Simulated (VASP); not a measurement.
System: zincblende BAs, space group F-43m (No. 216), 2 atoms in the primitive cell.

```xyz
2
Lattice="0.0000 2.4020 2.4020 2.4020 0.0000 2.4020 2.4020 2.4020 0.0000" Properties=species:S:1:pos:R:3 pbc="T T T"
B     0.0000    0.0000    0.0000
As    3.6031    3.6031    3.6031
```

Computed with VASP: PBEsol, VASP PAW PBE potentials, release 64 (B, As), no spin polarisation, no spin-orbit coupling, 3×3×3 k mesh, 520 eV cutoff, Gaussian smearing of 0.02 eV.

What will the band structure look like? The path is Γ–X–W–K–Γ–L–U–W–L–K|U–X.

A semiconductor. The gap along this path is 1.04 eV and indirect, from the valence-band top at Γ to the conduction-band bottom between Γ and X; the smallest direct gap is 3.17 eV, at Γ. Three bands meet at the valence-band top at Γ: it is triply degenerate (spin aside). The direct gaps are 5.34 eV at X, 5.37 eV at U and 5.37 eV at K.

The k mesh is coarse (spacing up to 0.76 Å⁻¹), so the values aren't converged. The PAW data sets were made with another functional. Spin-orbit coupling is left out, which matters for As. LDA, GGA and most meta-GGA functionals understate gaps. The cell was derived from a database entry in an earlier step, so it needn't be the measured one.

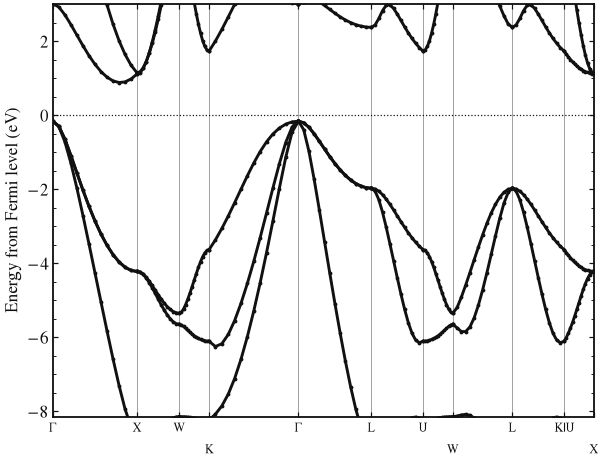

Band structure. Energies are counted from the Fermi level.

Timing: the PBEsol band structure behind this (2 atoms in its input) took 12 s of wall time on one MPI rank of Intel Xeon Platinum 8488C (Sapphire Rapids). Command: `mpirun -np 1 vasp_std > vasp.out`. The host was shared with other jobs, which can slow a run.
